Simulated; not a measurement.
# Geometry relaxation of YbMn₂As₂ (part 1 of 2)

The run: geometry relaxation of YbMn₂As₂ (P-3m1, 5 atoms in the cell). Method and program: DFT PBE, scalar-relativistic, plane waves, PAW, spin-polarised.

The structure derives from an entry of the Crystallography Open Database. Figures and captions count atoms from 1; the log counts them from 0 in places.

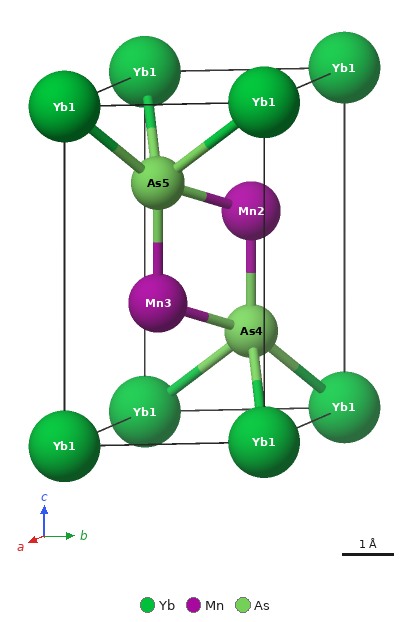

The starting structure (ball-and-stick view of the cell of the calculation, seen slightly off an axis; atoms are numbered from 1 in the order of the input). An atom can appear more than once, as a periodic image. Near neighbours in the periodic cell (some may lie outside the picture): Yb has 6 As at 2.90 Å; Mn has 4 As at 2.41 to 2.42 Å; As has 4 Mn at 2.41 to 2.42 Å and 3 Yb at 2.90 Å.

Input
```yaml
crystal:
  lattice:
    - [3.951800992, 0.0, 0.0]
    - [-1.975900496, 3.4223600497, 0.0]
    - [0.0, 0.0, 6.8086992676]
  atoms:
    - { symbol: Yb, position: [0.0, 0.0, 0.0], spin: -0.15 }
    - { symbol: Mn, position: [0.3333333333, 0.6666666667, 0.6166177666], spin: 2.59 }
    - { symbol: Mn, position: [0.6666666667, 0.3333333333, 0.3833822334], spin: 2.59 }
    - { symbol: As, position: [0.3333333333, 0.6666666667, 0.2631189001] }
    - { symbol: As, position: [0.6666666667, 0.3333333333, 0.7368810999] }
basis:
  ecutwfc: 420
kpoints:
  mp_grid: { grid: [9, 9, 6] }
hamiltonian:
  xc: pbe
scf:
  occupations: { method: gaussian, width: 0.05 }
output:
  forces: true
  stress: true
  eigenvalues: true
  populations: true
  hubbard: { sites: [{ species: Yb, l: f }] }
  write_density: true
  write_potential: true
  elf: true
  volumetric_format: npy
magnetization:
  spin_polarized: true
relax:
  adjacent_minimum: "off"
  f_tol: 0.005
  max_steps: 80
  cell: { stress_tol: 0.05 }
```

Command:
```bash
dft run input.yaml --threads 8 --pin off --max-ram 14336MiB --backend cpu --events-out ev --progress --plain --runs-dir out
```

The program's output
```
Warning: where an SCF of this run starts from atoms to list the orders of its open shells, Yb (site 0, from 0) starts with -0.44 μB on its 4f shell, in the place of the -0.15 μB that the deck gives it: an open f shell starts with all that it can hold by Hund's first rule. To start from spheres of the given moment, type scf.initial_density.shell_occupations: []
Yb: projections on atomic orbitals take those of the free atom [Kr 4d10] 4f14 5s2 5p6 5d0 6s2, of charge +0.00 (hamiltonian.pseudopotentials.projection_atoms); the dataset's partial waves leave at most 1.5e-4 of an orbital's norm unspanned inside its sphere
Engine: dft, aarch64-unknown-linux-gnu
Pseudopotentials: kind: paw
Pseudopotential: Yb, paw, valence charge 24, recommended cutoff 420 eV (normal), Yb.paw
Pseudopotential: Mn, paw, valence charge 15, recommended cutoff 420 eV (normal), Mn.paw
Pseudopotential: As, paw, valence charge 15, recommended cutoff 420 eV (normal), As.paw
Functional definition: PBE
  parameter kappa = 0.804
  parameter beta = 0.06672455060314922
  exchange = pbe_x(kappa = kappa, mu = beta*pi^2/3)
  correlation = pbe_c(beta = beta)
Crystal: 5 atoms, lattice volume = 92.084 Å³
Basis set: ecut = 420 eV, 1823 PW (Γ), exchange–correlation on 54×54×96 points (8 copies of the dense FFT grid, shifted against one another)
Bands: 54, of which v1, the nominal top of the filled ones, is band 42 counted from 1 (41 counted from 0)
Symmetry: 12 space group operations
Space group: P-3m1 (ITA 164), of the structure as read, at distance tolerance 4.5e-5 Å
Magnetic group: BNS 164.85 (UNI 1315), of the structure as read, at distance tolerance 4.5e-5 Å
k-points: 62 of 486
Non-local potential: Yb, projectors of the file, l = 0: 3, l = 1: 2, l = 2: 2, l = 3: 3
Non-local potential: Mn, projectors of the file, l = 0: 3, l = 1: 2, l = 2: 3, l = 3: 1
Non-local potential: As, projectors of the file, l = 0: 2, l = 1: 2, l = 2: 3, l = 3: 1
PAW form: soft (Blöchl's): semilocal exchange-correlation on the pseudo side does not see the compensation charge
PAW one-centre angular grid: Yb, 590 points (default); XC on 64 Gauss nodes
PAW one-centre angular grid: Mn, 590 points (default); XC on 64 Gauss nodes
PAW one-centre angular grid: As, 590 points (default); XC on 64 Gauss nodes
Initial density: superposition of atomic densities (chi_scale 0.1, normalization cell)
Starting moments: Σ|m| = 5.33 μB on 3 of 5 sites
Initial wavefunctions: pseudopotential atomic-orbital guess
Functional: x = pbe(κ = 0.804, μ = 0.2195149727645171), c = pbe(β = 0.06672455060314922)
iter 1 solved again at ethr=1.92e-3 eV; its pass at ethr=3.10e-3 eV (dr2=1.61e0 eV) is discarded
SCF iter   1: F=—  HF=-31306.423968 eV  |F-HF|=—  |Δ(HF+E_count)|=         —  Δρ=3.26e-2 (↑1.76e-2 ↓3.26e-2)  dr2=1.62e0  dr2_m=2.31e-1  M=4.643 μB ∫|m|=5.451 μB  β_m=0.30  ethr=1.92e-3  ⟨swp⟩=1.4  Hψ=33670  notcnv=0
Mixer restart at iter 1: flushing history
preconditioner: auto → Kerker (q_TF=auto, 2.687 Å⁻¹)  [metal: Δε(μ)=0.023 eV  Ē_g=8.885 eV  σ=0.050 eV  W_gap=0.24  n_scr=34 (ndim 8)  ℏωp=26.2 eV  f_vac=0.000  D(μ)=4.47/eV (n_scr^D=36)]
spin=Collinear: Kerker preconditioning applied to the charge; magnetization (m = ρ↑ − ρ↓) channel mixes plain (no charge-response kernel on spin).
SCF iter   2: F=—  HF=-31306.238918 eV  |F-HF|=—  |Δ(HF+E_count)|=   1.85e-1  Δρ=2.04e-2 (↑1.45e-2 ↓2.04e-2)  dr2=1.04e0  dr2_m=1.42e-1  M=4.697 μB ∫|m|=5.544 μB  β_m=0.43  ethr=1.92e-3  ⟨swp⟩=3.0  Hψ=11507  notcnv=0
SCF iter   3: F=—  HF=-31306.910681 eV  |F-HF|=—  |Δ(HF+E_count)|=   6.72e-1  Δρ=1.42e-2 (↑1.36e-2 ↓1.42e-2)  dr2=1.22e0  dr2_m=5.07e-2  M=4.684 μB ∫|m|=5.599 μB  β_m=0.72  ethr=1.23e-3  ⟨swp⟩=2.4  Hψ=9735  notcnv=0  defer=682
SCF iter   4: F=—  HF=-31307.665738 eV  |F-HF|=—  |Δ(HF+E_count)|=   7.55e-1  Δρ=1.12e-2 (↑1.12e-2 ↓8.44e-3)  dr2=6.40e-1  dr2_m=6.82e-3  M=4.653 μB ∫|m|=5.593 μB  β_m=0.64  ethr=1.23e-3  ⟨swp⟩=3.1  Hψ=11422  notcnv=0  defer=684
SCF iter   5: F=—  HF=-31307.544320 eV  |F-HF|=—  |Δ(HF+E_count)|=   1.21e-1  Δρ=4.42e-3 (↑4.01e-3 ↓4.42e-3)  dr2=2.81e-1  dr2_m=3.83e-4  M=4.625 μB ∫|m|=5.602 μB  β_m=0.65  ethr=7.62e-4  ⟨swp⟩=3.0  Hψ=12701  notcnv=0  defer=687
SCF iter   6: F=—  HF=-31307.463133 eV  |F-HF|=—  |Δ(HF+E_count)|=         —  Δρ=6.43e-3 (↑6.43e-3 ↓3.30e-3)  dr2=7.65e-2  dr2_m=3.14e-3  M=4.617 μB ∫|m|=5.526 μB  β_m=0.65  ethr=3.34e-4  ⟨swp⟩=2.9  Hψ=10466  notcnv=0  defer=687
Mixer restart at iter 6: flushing history
SCF iter   7: F=—  HF=-31307.520305 eV  |F-HF|=—  |Δ(HF+E_count)|=   5.72e-2  Δρ=2.76e-3 (↑2.76e-3 ↓2.11e-3)  dr2=1.39e-2  dr2_m=3.52e-3  M=4.683 μB ∫|m|=5.577 μB  β_m=0.71  ethr=9.11e-5  ⟨swp⟩=3.1  Hψ=12457  notcnv=0  defer=679
SCF iter   8: F=—  HF=-31307.523618 eV  |F-HF|=—  |Δ(HF+E_count)|=   3.31e-3  Δρ=2.88e-3 (↑2.88e-3 ↓1.71e-3)  dr2=3.23e-2  dr2_m=8.60e-4  M=4.686 μB ∫|m|=5.555 μB  β_m=0.86  ethr=1.66e-5  ⟨swp⟩=2.1  Hψ=10431  notcnv=0  defer=679
SCF iter   9: F=—  HF=-31307.532435 eV  |F-HF|=—  |Δ(HF+E_count)|=   8.82e-3  Δρ=2.14e-3 (↑2.14e-3 ↓2.02e-3)  dr2=9.17e-3  dr2_m=6.17e-5  M=4.725 μB ∫|m|=5.577 μB  β_m=0.66  ethr=1.66e-5  ⟨swp⟩=3.0  Hψ=14297  notcnv=0  defer=679
SCF iter  10: F=—  HF=-31307.525415 eV  |F-HF|=—  |Δ(HF+E_count)|=   7.02e-3  Δρ=1.67e-3 (↑1.67e-3 ↓8.64e-4)  dr2=4.97e-3  dr2_m=1.59e-4  M=4.733 μB ∫|m|=5.578 μB  β_m=0.61  ethr=1.09e-5  ⟨swp⟩=3.0  Hψ=14451  notcnv=0  defer=681
SCF iter  11: F=—  HF=-31307.526585 eV  |F-HF|=—  |Δ(HF+E_count)|=   1.17e-3  Δρ=3.63e-4 (↑3.63e-4 ↓2.37e-4)  dr2=4.79e-4  dr2_m=3.52e-5  M=4.711 μB ∫|m|=5.561 μB  β_m=0.80  ethr=5.91e-6  ⟨swp⟩=2.0  Hψ=11187  notcnv=0  defer=682
SCF iter  12: F=—  HF=-31307.526513 eV  |F-HF|=—  |Δ(HF+E_count)|=   7.25e-5  Δρ=1.17e-4 (↑1.17e-4 ↓7.25e-5)  dr2=3.20e-5  dr2_m=8.47e-7  M=4.709 μB ∫|m|=5.558 μB  β_m=0.90  ethr=5.70e-7  ⟨swp⟩=2.2  Hψ=11781  notcnv=0  defer=682
SCF iter  13: F=—  HF=-31307.526526 eV  |F-HF|=—  |Δ(HF+E_count)|=   1.27e-5  Δρ=5.04e-5 (↑5.04e-5 ↓2.65e-5)  dr2=4.96e-6  dr2_m=2.64e-7  M=4.708 μB ∫|m|=5.559 μB  β_m=0.88  ethr=3.81e-8  ⟨swp⟩=2.1  Hψ=11682  notcnv=0  defer=682
SCF iter  14: F=—  HF=-31307.526530 eV  |F-HF|=—  |Δ(HF+E_count)|=   4.05e-6  Δρ=2.00e-5 (↑2.00e-5 ↓1.52e-5)  dr2=2.07e-6  dr2_m=4.40e-8  M=4.708 μB ∫|m|=5.559 μB  β_m=0.82  ethr=5.91e-9  ⟨swp⟩=2.6  Hψ=11940  notcnv=0  defer=682
SCF iter  15: F=—  HF=-31307.526530 eV  |F-HF|=—  |Δ(HF+E_count)|=   3.80e-7  Δρ=1.81e-5 (↑1.81e-5 ↓6.94e-6)  dr2=7.07e-7  dr2_m=5.72e-8  M=4.708 μB ∫|m|=5.559 μB  β_m=0.91  ethr=2.46e-9  ⟨swp⟩=2.0  Hψ=11057  notcnv=0  defer=682
SCF iter  16: F=—  HF=-31307.526530 eV  |F-HF|=—  |Δ(HF+E_count)|=   7.52e-9  Δρ=6.66e-6 (↑6.66e-6 ↓6.38e-6)  dr2=1.39e-7  dr2_m=4.34e-10  M=4.708 μB ∫|m|=5.559 μB  β_m=0.96  ethr=8.41e-10  ⟨swp⟩=2.2  Hψ=11366  notcnv=0  defer=682
SCF iter  17: F=—  HF=-31307.526530 eV  |F-HF|=—  |Δ(HF+E_count)|=   4.40e-8  Δρ=2.24e-6 (↑2.24e-6 ↓1.46e-6)  dr2=1.40e-8  dr2_m=7.57e-10  M=4.708 μB ∫|m|=5.559 μB  β_m=0.98  ethr=1.65e-10  ⟨swp⟩=2.1  Hψ=10494  notcnv=0  defer=682
SCF iter  18: F=-31307.526530 eV  HF=-31307.526530 eV  |F-HF|=5.42e-8  |Δ(HF+E_count)|=   9.27e-9  Δρ=3.98e-6 (↑3.98e-6 ↓1.91e-6)  dr2=3.68e-8  dr2_m=1.18e-9  M=4.708 μB ∫|m|=5.559 μB  ethr=1.67e-11  ⟨swp⟩=13.9  Hψ=54917  notcnv=0
SCF 1 converged in 18 iterations: F = -31307.526530 eV  dr2 = 3.68e-8
  greatest PAW one-centre occupation: 1.001 electrons in one spin orbital (limit 2), on the Mn atom at site 2 (counted from 0), in its partial waves of l = 1
relax step   1: F+E_penalty+E_count = -31307.52653015 eV  Δ(F+E_penalty+E_count) = +0.000e0 eV  max|allowed force component| = 3.646e-3 eV/Å  Δτ_max = 0.0000 Å  P = -0.021 GPa  Ω = 92.084 Å³  (18 SCF iters, dr2 threshold 1.00e-7 eV, accepted)
Initial density: handed on by an earlier stage of this run
Starting moments: Σ|m| = 5.33 μB on 3 of 5 sites; this step starts from the density that it was given
Initial wavefunctions: pseudopotential atomic-orbital guess (no wavefunctions were taken with the density)
iter 1 solved again at ethr=2.50e-8 eV; its pass at ethr=3.10e-3 eV (dr2=2.10e-5 eV) is discarded
SCF iter   1: F=—  HF=-31307.526530 eV  |F-HF|=—  |Δ(HF+E_count)|=         —  Δρ=9.59e-7 (↑9.59e-7 ↓5.90e-7)  dr2=2.77e-9  dr2_m=9.35e-11  M=4.708 μB ∫|m|=5.559 μB  β_m=0.65  ethr=2.50e-8  ⟨swp⟩=4.8  Hψ=50524  notcnv=0
preconditioner: auto → Kerker (q_TF=auto, 2.687 Å⁻¹)  [metal: Δε(μ)=0.002 eV  Ē_g=8.878 eV  σ=0.050 eV  W_gap=0.02  n_scr=34 (ndim 8)  ℏωp=26.2 eV  f_vac=0.008  D(μ)=3.67/eV (n_scr^D=34)]
spin=Collinear: Kerker preconditioning applied to the charge; magnetization (m = ρ↑ − ρ↓) channel mixes plain (no charge-response kernel on spin).
SCF iter   2: F=—  HF=-31307.526530 eV  |F-HF|=—  |Δ(HF+E_count)|=   5.54e-7  Δρ=1.71e-6 (↑1.71e-6 ↓9.88e-7)  dr2=5.22e-9  dr2_m=2.28e-10  M=4.708 μB ∫|m|=5.559 μB  β_m=0.30  ethr=3.29e-12  ⟨swp⟩=3.9  Hψ=18232  notcnv=0
SCF iter   3: F=—  HF=-31307.526530 eV  |F-HF|=—  |Δ(HF+E_count)|=   2.19e-9  Δρ=4.95e-7 (↑4.95e-7 ↓3.93e-7)  dr2=1.20e-9  dr2_m=3.56e-11  M=4.708 μB ∫|m|=5.559 μB  β_m=0.65  ethr=3.29e-12  ⟨swp⟩=3.0  Hψ=12447  notcnv=0
SCF iter   4: F=—  HF=-31307.526530 eV  |F-HF|=—  |Δ(HF+E_count)|=  1.46e-11  Δρ=2.79e-7 (↑2.79e-7 ↓2.61e-7)  dr2=6.69e-10  dr2_m=5.09e-13  M=4.708 μB ∫|m|=5.559 μB  β_m=0.77  ethr=1.43e-12  ⟨swp⟩=1.9  Hψ=10514  notcnv=0
SCF iter   5: F=—  HF=-31307.526530 eV  |F-HF|=—  |Δ(HF+E_count)|=  3.64e-12  Δρ=1.92e-7 (↑1.92e-7 ↓1.25e-7)  dr2=1.51e-10  dr2_m=1.25e-11  M=4.708 μB ∫|m|=5.559 μB  β_m=0.77  ethr=1.00e-12  ⟨swp⟩=2.5  Hψ=10955  notcnv=0
SCF iter   6: F=—  HF=-31307.526530 eV  |F-HF|=—  |Δ(HF+E_count)|=    0.00e0  Δρ=1.49e-7 (↑1.49e-7 ↓9.86e-8)  dr2=7.02e-11  dr2_m=8.01e-12  M=4.708 μB ∫|m|=5.559 μB  β_m=0.88  ethr=1.00e-12  ⟨swp⟩=1.0  Hψ=6696  notcnv=0
SCF iter   7: F=—  HF=-31307.526530 eV  |F-HF|=—  |Δ(HF+E_count)|=  2.18e-11  Δρ=8.59e-8 (↑8.59e-8 ↓3.80e-8)  dr2=6.52e-12  dr2_m=1.32e-12  M=4.708 μB ∫|m|=5.559 μB  β_m=0.93  ethr=1.00e-12  ⟨swp⟩=1.0  Hψ=6699  notcnv=0
SCF iter   8: F=—  HF=-31307.526530 eV  |F-HF|=—  |Δ(HF+E_count)|=  7.28e-12  Δρ=3.68e-8 (↑3.68e-8 ↓3.59e-8)  dr2=1.25e-12  dr2_m=6.67e-13  M=4.708 μB ∫|m|=5.559 μB  β_m=0.76  ethr=1.00e-12  ⟨swp⟩=1.1  Hψ=6715  notcnv=0
SCF iter   9: F=—  HF=-31307.526530 eV  |F-HF|=—  |Δ(HF+E_count)|=    0.00e0  Δρ=1.50e-7 (↑1.50e-7 ↓8.88e-8)  dr2=6.29e-11  dr2_m=2.27e-12  M=4.708 μB ∫|m|=5.559 μB  β_m=0.88  ethr=1.00e-12  ⟨swp⟩=1.2  Hψ=6719  notcnv=0
SCF iter  10: F=-31307.526530 eV  HF=-31307.526530 eV  |F-HF|=2.18e-11  |Δ(HF+E_count)|=    0.00e0  Δρ=7.50e-8 (↑7.50e-8 ↓3.87e-8)  dr2=1.59e-11  dr2_m=4.98e-13  M=4.708 μB ∫|m|=5.559 μB  ethr=1.00e-12  ⟨swp⟩=5.1  Hψ=33015  notcnv=0
SCF 2 converged in 10 iterations: F = -31307.526530 eV  dr2 = 1.59e-11
relax step   2: F+E_penalty+E_count = -31307.52653020 eV  Δ(F+E_penalty+E_count) = -5.191e-8 eV  max|allowed force component| = 3.643e-3 eV/Å  Δτ_max = 0.0000 Å  P = -0.021 GPa  Ω = 92.084 Å³  stress off target by 3.07e-2 GPa  SCF on the basis re-selected at this cell (its energy is not comparable with the rows above)  (10 SCF iters)
```

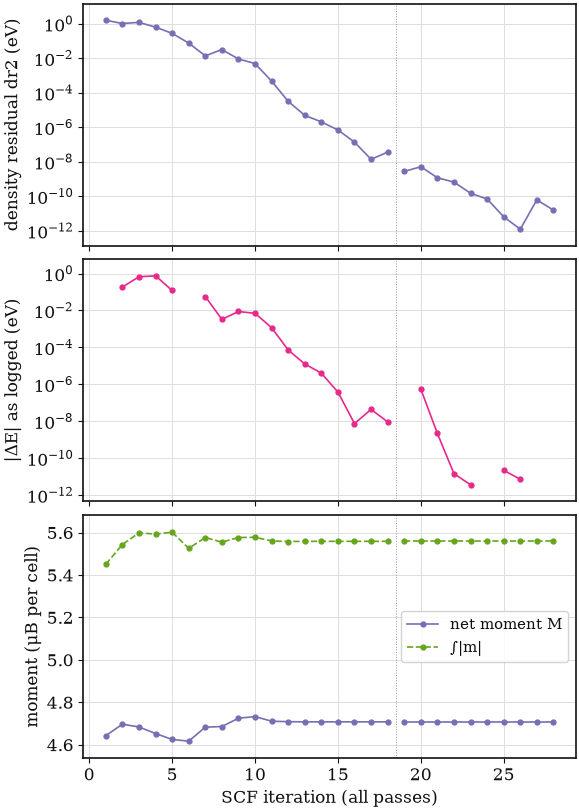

Convergence of the self-consistent field: density residual dr2, size of the energy change and magnetic moment against the SCF iteration. The dotted lines part the SCF passes of the relaxation: geometry steps, rejected trials and re-solves on a re-selected basis. The passes take 18 and 10 iterations. The net moment goes from 4.6 to 4.7 μB per cell.

Time and hardware: the PBE cell relaxation behind this (5 atoms in its input) took 18 s (wall time) on 8 threads of Arm Neoverse V2, with a peak memory of 0.93 GiB. The host was shared with other jobs. The program was a development build.
